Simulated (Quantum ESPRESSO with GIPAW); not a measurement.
# SrNH: ¹⁵N shift tensor and powder pattern

SrNH (space group Pnma, No. 62). Shieldings were computed by the GIPAW method with PBEsol in Quantum ESPRESSO, after the atoms had been relaxed in the given cell. The plot shows what the N site would give in a powder that doesn't spin, from the shielding tensor alone; couplings to other nuclei are left out, and 2.8 ppm of broadening is added. No reference line is used, so all values count from the isotropic shift.

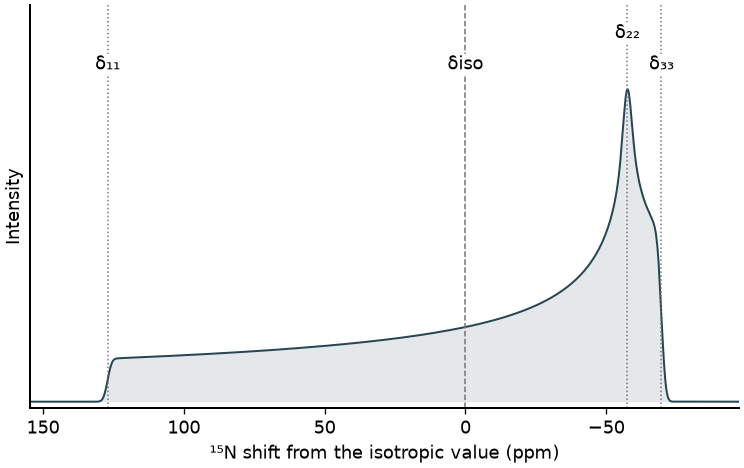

Each N atom has one H at 1.04 Å. The pattern's two ends give δ₁₁ = 127.1 ppm and δ₃₃ = −69.6 ppm, its peak δ₂₂ = −57.5 ppm. The span is 196.7 ppm. Fast spinning at the magic angle would gather all this into one line at zero, the mean of the three. The least shielded direction (δ₁₁) points along the short bond to H. The run says nothing on whether this crystal structure is the stable one.

Wall times in the study that this comes from, which may hold more runs than are used here (PBEsol, SrHN, 12 atoms, k-mesh 4×7×5, cutoff 55 Ry), all on 4 MPI ranks of Arm Neoverse V1, shared host:

| program | run | wall time |
| --- | --- | --- |
| Quantum ESPRESSO | SCF | 67 s |
| Quantum ESPRESSO's gipaw.x | NMR shieldings | 15 min |

Each time is that of one step. Some steps read the files of earlier runs, which need not all be listed here.

[This study's Quantum ESPRESSO runs used a patched development version (8.0dev).]
